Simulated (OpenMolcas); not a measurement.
**Pd⁵⁺ among point charges: CASSCF and CASPT2 levels and susceptibility**

How does a field of 6 point charges split the states of Pd⁵⁺, and what χT follows?

The numbers are computed with OpenMolcas 26.06 (state-averaged CASSCF and CASPT2, spin-orbit coupling by RASSI with atomic mean-field integrals), except any that are marked as measured or tabulated.

## 1. The atom as given

```
Species                           : Pd⁵⁺ (palladium, Z = 46, 41 electrons)
Basis                             : ANO-RCC-VDZP [6s5p3d1f], 43 functions
Scalar Hamiltonian                : DKH2, point nucleus
Inactive shells                   : 1s 2s 2p 3s 3p 3d 4s 4p
Active space                      : 5 electrons in 5 orbitals (4d)
Some configurations of this space : 4d⁵
Orbitals                          : optimised for each spin and parity, averaged over all roots
```

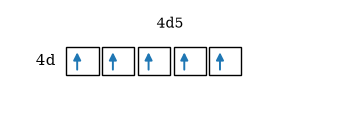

The shells outside the core, filled by Hund's rule for the drawing.

The ion sits among 6 point charges of -1.7 e arranged as a tetragonal octahedron (D4h), 2.01 Å from the ion, with the axial distance 2.050 Å.

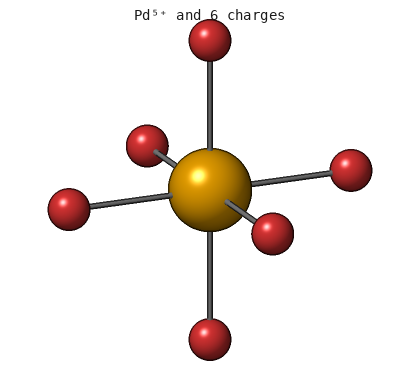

The ion and the point charges (red).

The work runs as a chain of OpenMolcas steps in one folder; each step below is one input file. Labels, J, g values, rates, χT and fits are worked out afterwards by a script from the matrices that RASSI stores. The input lists half of the charges; inversion (Group=XYZ) makes the rest.

## 2. GATEWAY and SEWARD: basis and integrals

Contents of a.inp:

```
&GATEWAY
Coord
1

Pd 0.0 0.0 0.0
Basis=ANO-RCC-VDZP
Group=XYZ
NoMove
AngMom=0.0 0.0 0.0
AMFI
XField
3 Angstrom 0
2.010000 0.000000 0.000000 -1.700000
0.000000 2.010000 0.000000 -1.700000
0.000000 0.000000 2.050200 -1.700000
&SEWARD
```

Command:

```
OMP_NUM_THREADS=1 MOLCAS_MEM=1689 MOLCAS_PROJECT=a pymolcas a.inp > a.log
```

Standard output:

```text
Basis set label: PD.ANO-RCC...6S5P3D1F.

      Electronic valence basis set:
      ------------------
      Associated Effective Charge  46.000000 au
      Associated Actual Charge     46.000000 au
      Nuclear Model: Point charge

      Shell  nPrim  nBasis  Cartesian Spherical Contaminant
         s      21       6        X
         p      18       5        X
         d      13       3                 X
         f       6       1                 X
                  Relativistic Douglas-Kroll-Hess integrals:
                    - DKH order of Hamiltonian: 2
                    - DKH order of Properties : 0
                  Atomic mean-field integrals
```

## 3. CASSCF: sextets of even parity, 1 root

Contents of a.inp:

```
&RASSCF
FileOrb=start.orb
Symmetry=1
Spin=6
nActEl=5 0 0
Inactive=9 9
Ras2=5 0
CIRoot=1 1 1
SDav=1
CIMx=300
Iter=120 100
PrWF=0.3
OrbListing=Nothing
MaxOrb=0
>>> COPY $Project.JobIph JOB001
```

start.orb holds the contracted functions of the basis, ordered by shell, or the orbitals of the step before.

Standard output:

```text
Wave function specifications:
      -----------------------------

      Number of closed shell electrons          36
      Number of electrons in active shells       5
      Max number of holes in RAS1 space          0
      Max nr of electrons in RAS3 space          0
      Number of inactive orbitals               18
      Number of active orbitals                  5
      Number of secondary orbitals              20
      Spin quantum number                      2.5
      State symmetry                             1
Orbital specifications:
      -----------------------

      Symmetry species                           1   2
                                                ag  au
      Frozen orbitals                            0   0
      Inactive orbitals                          9   9
      Active orbitals                            5   0
      RAS1 orbitals                              0   0
      RAS2 orbitals                              5   0
      RAS3 orbitals                              0   0
      Secondary orbitals                         7  13
      Deleted orbitals                           0   0
      Number of basis functions                 21  22
      Number of CSFs                             1
      Number of root(s) required                 1
      Iter CI   SX   CI       RASSCF       Energy    max ROT     max BLB   max BLB  Level Ln srch  Step   QN
          iter iter root      energy       change     param      element    value   shift minimum  type update
 Nr of preliminary CI iterations:   1
      Total energies have been shifted. Add                -5000.00 au
        1   1    6    1   -48.16733094    0.00E+00   2.53E-01*   8  11 2  7.47E-01*  0.00   0.00    SX    NO
        2   1    6    1   -49.23330168   -1.07E+00*  4.37E-02    9  15 2  1.82E-01*  0.00   0.00    SX    NO
        3   1    5    1   -49.26325196   -3.00E-02*  2.10E-03    9  15 2  2.50E-02*  0.00   0.00    SX    NO
        4   1    4    1   -49.26349906   -2.47E-04*  1.14E-03   11  18 1  1.82E-03*  0.00   0.00    SX    NO
        5   1    4    1   -49.26350759   -8.53E-06*  2.02E-04    9  15 2  8.91E-04*  0.00   0.79    QN   YES
        6   1    4    1   -49.26350835   -7.65E-07*  3.29E-06    9  12 2 -2.73E-05   0.00   1.01    QN   YES
        7   1    3    1   -49.26350835   -4.80E-10   2.42E-07    9  12 2 -1.54E-06   0.00   1.05    QN   YES
      Convergence after  7 iterations
        8   1    3    1   -49.26350835    0.00E+00   2.42E-07   12  16 1  7.94E-08   0.00   1.05    QN   YES
      Natural orbitals and occupation numbers for root  1
      sym 1:   1.000000   1.000000   1.000000   1.000000   1.000000
::    RASSCF root number  1 Total energy:  -5049.26350835
```

## 4. CASSCF: quartets of even parity, 24 roots

Contents of a.inp:

```
&RASSCF
FileOrb=start.orb
Symmetry=1
Spin=4
nActEl=5 0 0
Inactive=9 9
Ras2=5 0
CIRoot=24 24 1
SDav=24
CIMx=300
Iter=120 100
PrWF=0.3
OrbListing=Nothing
MaxOrb=0
>>> COPY $Project.JobIph JOB002
```

Standard output, shortened:

```text
[...]
      Number of active orbitals                  5
[...]
      Spin quantum number                      1.5
[...]
      Active orbitals                            5   0
[...]
      Number of CSFs                            24
      Number of root(s) required                24
[...]
      Convergence after  7 iterations
[...]
      Natural orbitals and occupation numbers for root  1
      sym 1:   1.748941   1.000000   0.251059   1.000000   1.000000
      Natural orbitals and occupation numbers for root  2
      sym 1:   1.017689   1.713276   0.969797   1.014177   0.285062
      Natural orbitals and occupation numbers for root  3
      sym 1:   0.969797   1.014177   0.285062   1.713276   1.017689
::    RASSCF root number  1 Total energy:  -5049.12101639
::    RASSCF root number  2 Total energy:  -5049.12059337
::    RASSCF root number  3 Total energy:  -5049.12059337
[...]
::    RASSCF root number 21 Total energy:  -5049.01150616
::    RASSCF root number 22 Total energy:  -5049.01032371
::    RASSCF root number 23 Total energy:  -5049.00832122
::    RASSCF root number 24 Total energy:  -5049.00832122
```

## 5. Reference wave functions, doublets of even parity, 75 roots

Contents of a.inp:

```
&RASSCF
FileOrb=start.orb
Symmetry=1
Spin=2
nActEl=5 0 0
Inactive=9 9
Ras2=5 0
CIRoot=75 75 1
SDav=75
CIMx=300
Iter=120 100
PrWF=0.3
OrbListing=Nothing
MaxOrb=0
>>> COPY $Project.JobIph JOB003
```

Standard output, shortened:

```text
[...]
      Number of active orbitals                  5
[...]
      Spin quantum number                      0.5
[...]
      Active orbitals                            5   0
[...]
      Number of CSFs                            75
      Number of root(s) required                75
[...]
      Convergence after  6 iterations
[...]
      Natural orbitals and occupation numbers for root  1
      sym 1:   0.423690   1.086460   0.312996   1.588427   1.588427
      Natural orbitals and occupation numbers for root  2
      sym 1:   1.608808   0.407060   0.327702   1.028079   1.628351
      Natural orbitals and occupation numbers for root  3
      sym 1:   1.608808   0.407060   0.327702   1.628351   1.028079
::    RASSCF root number  1 Total energy:  -5049.05900764
::    RASSCF root number  2 Total energy:  -5049.05842096
::    RASSCF root number  3 Total energy:  -5049.05842096
[...]
::    RASSCF root number 27 Total energy:  -5049.00043155
::    RASSCF root number 28 Total energy:  -5049.00004625
::    RASSCF root number 29 Total energy:  -5048.99927799
::    RASSCF root number 30 Total energy:  -5048.99783926
```

## 6. State interaction with spin-orbit coupling

Contents of a.inp:

```
&RASSI
NrOfJobIphs=3 1 24 75
1
1 2 3 4 5 6 7 8 9 10 11 12 13 14 15 16 17 18 19 20 21 22 23 24
1 2 3 4 5 6 7 8 9 10 11 12 13 14 15 16 17 18 19 20 21 22 23 24 25 26 27
28 29 30 31 32 33 34 35 36 37 38 39 40 41 42 43 44 45 46 47 48 49 50 51
52 53 54 55 56 57 58 59 60 61 62 63 64 65 66 67 68 69 70 71 72 73 74 75
IphNames
JOB001
JOB002
JOB003
EJob
SpinOrbit
DIPRint=1.0
SOCoupling=1000.0
Subsets=2
Property=9
'ANGMOM' 1 'ANGMOM' 2 'ANGMOM' 3 'MLTPL  1' 1 'MLTPL  1' 2 'MLTPL  1' 3
'AMFI' 1 'AMFI' 2 'AMFI' 3
SOProperty=3
'ANGMOM' 1 'ANGMOM' 2 'ANGMOM' 3
```

Command:

```
OMP_NUM_THREADS=1 MOLCAS_MEM=1689 MOLCAS_PROJECT=a pymolcas a.inp > a.log
```

Standard output, shortened:

```text
SPIN-FREE ENERGIES:
  (Shifted by EMIN (a.u.) =      -5049.2635083533)
 SF State       Relative EMIN(au)   Rel lowest level(eV)    D:o, cm**(-1)      L_eff
     1             0.0000000000        0.0000000000              0.0000         0.0
     2             0.1424919668        3.8774039464          31273.3719         3.6
     3             0.1429149814        3.8889147600          31366.2129         3.6
     4             0.1429149814        3.8889147600          31366.2129         3.6
     5             0.1489011822        4.0518075812          32680.0321         4.0
     6             0.1489011822        4.0518075812          32680.0321         4.0
     7             0.1495857367        4.0704352575          32830.2744         4.0
     8             0.1506608274        4.0996899677          33066.2296         4.0
     9             0.1507315888        4.1016154833          33081.7599         4.0
    10             0.1509361566        4.1071820546          33126.6573         4.0
[...]
Eigenvalues of complex Hamiltonian:
   -----------------------------------
  (Shifted by EMIN (a.u.) =      -5049.2635083533)
 SO State       Relative EMIN(au)   Rel lowest level(eV)    D:o, cm**(-1)     J-value
     1            -0.0025096839        0.0000000000              0.0000         2.5
     2            -0.0025096839        0.0000000000              0.0000         2.5
     3            -0.0025085471        0.0000309338              0.2495         2.1
     4            -0.0025085471        0.0000309338              0.2495         2.1
     5            -0.0025025162        0.0001950448              1.5731         1.2
     6            -0.0025025162        0.0001950448              1.5731         1.2
     7             0.1361272074        3.7725019971          30427.2806         2.8
     8             0.1361272074        3.7725019971          30427.2806         2.8
     9             0.1385519906        3.8384837095          30959.4590         3.0
    10             0.1385519906        3.8384837095          30959.4590         3.0
    11             0.1393077294        3.8590484105          31125.3245         2.3
[...]
```

These steps took 33 s in all on 1 thread of Intel Xeon Platinum 8259CL at 2.50GHz (Skylake/Cascade Lake), shared host.

States without spin-orbit coupling:

```tsv
state	degeneracy	E (cm-1)	free-ion L (%)
6A1	1	0	S (100)
4A2	1	31273	G (81)
4E	2	31366	G (82)
4E	2	32680	G (98)
4B2	1	32830	G (99)
4B1	1	33066	G (100)
4A1	1	33082	G (100)
4A1	1	33127	G (100)
4E	2	39798	D (66)
4B2	1	40230	D (97)
4A2	1	40379	P (81)
4E	2	40443	P (58)
4B1	1	40686	D (100)
4A1	1	40744	D (100)
2B2	1	44883	I (75)
2E	2	45011	I (76)
2B1	1	46068	I (87)
2A2	1	46247	I (90)
2E	2	46309	I (90)
2B2	1	46650	I (91)
2E	2	46711	I (92)
2B1	1	47065	I (97)
2A1	1	47071	I (97)
2A1	1	47482	I (100)
```

With spin-orbit coupling:

```tsv
E (cm-1)	Degeneracy	Label	2S+1	g
0.0	2	E1/2	6	2.00 5.99 5.99
0.2	2	E3/2	6	0.96 0.96 5.80
1.6	2	E3/2	6	0.96 0.96 9.79
30427	2	E3/2	4	2.24 2.24 2.35
30959	2	E1/2	4	2.98 3.68 3.68
31125	2	E3/2	4	0.30 0.30 1.87
31150	2	E1/2	4	0.38 1.69 1.69
31179	2	E3/2	4	3.04 3.17 3.17
31636	2	E1/2	4	2.13 2.45 2.45
32005	2	E3/2	4	1.76 1.76 2.32
32462	2	E3/2	4	1.74 4.09 4.09
32509	2	E1/2	4	0.41 0.41 4.74
32872	2	E1/2	4	0.24 5.75 5.75
32881	2	E3/2	4	1.84 1.84 2.99
32916	2	E1/2	4	1.80 3.45 3.45
32986	2	E3/2	4	0.66 0.66 4.18
33005	2	E1/2	4	1.28 4.18 4.18
33020	2	E3/2	4	2.15 2.15 2.61
33236	2	E1/2	4	0.52 0.52 2.59
33275	2	E3/2	4	0.75 0.75 4.19
33312	2	E1/2	4	3.43 3.43 4.05
36956	2	E1/2	4	2.03 4.34 4.34
37271	2	E3/2	4	3.24 3.24 3.84
37778	2	E3/2	4	1.26 2.77 2.77
```

The table of states holds 24 of 76 computed; the rest, higher up, is left out. Principal g values are given for doublets only; a zero marks a field direction without first-order Zeeman splitting.

Powder χT (cm³ K/mol): 4.31 at 2 K, 4.35 at 5 K, 4.36 at 10 K, 4.36 at 20 K, 4.36 at 50 K, 4.36 at 100 K, 4.36 at 150 K, 4.36 at 200 K, 4.36 at 250 K, 4.36 at 300 K.

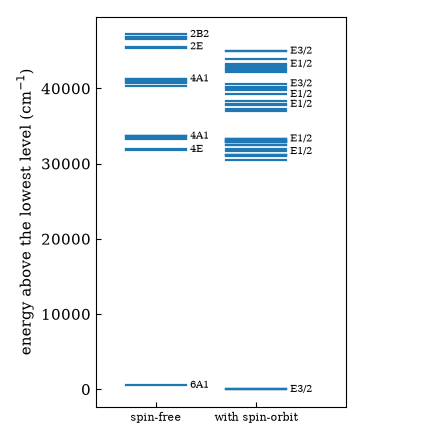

The states in the field without (left) and with (right) spin-orbit coupling.

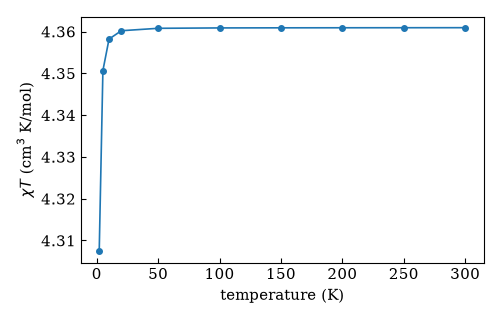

χT against temperature.

Orbitals of the lowest block (energies include the constant potential of the surroundings):

```tsv
shell	space	energy (hartree)	mean occupation	⟨r²⟩ (bohr²)
1s	inactive	-899.2874	2.000	0.00133
2s	inactive	-134.6299	2.000	0.0224
2p	inactive	-120.5626	6.000	0.0177
3s	inactive	-25.8013	2.000	0.163
3p	inactive	-21.0454	6.000	0.165
3d	inactive	-13.4659	10.000	0.151
4s	inactive	-3.9723	2.000	1.02
4p	inactive	-2.4667	6.000	1.15
4d	RAS2		5.000	1.68
```

(Continued in part 2 of 2.)
